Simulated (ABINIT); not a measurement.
# SrHfO₃: electron bands

SrHfO₃ (space group Pm3̄m, No. 221), with a = 4.114 Å. The bands below were computed with PBEsol in ABINIT (a plane-wave cutoff of 980 eV). Dots are the computed points. Zero is the top of the valence band.

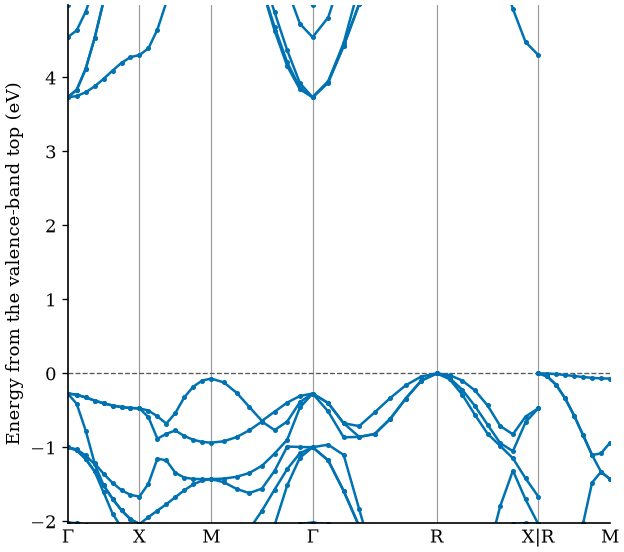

Along this path the valence-band top lies at R and the conduction-band bottom at Γ. That makes an indirect gap of 3.73 eV. Vertical transitions start at 4.00 eV, at Γ. Gaps from PBEsol tend to fall short of measured ones, often by a third or more. No spin–orbit coupling is included, which for Hf changes the bands noticeably.

Measured cost of this study's runs, whether or not they are used above (ABINIT, PBEsol, SrHfO3, 5 atoms, cutoff 36 Ha), all on 1 thread of Arm Neoverse V2, shared host:

| run | k-mesh | wall time |
| --- | --- | --- |
| SCF | 6×6×6 | 92 s |
| bands | – | 2.5 min |

Each time is that of one step. Some steps read the files of earlier runs, which need not all be listed here.
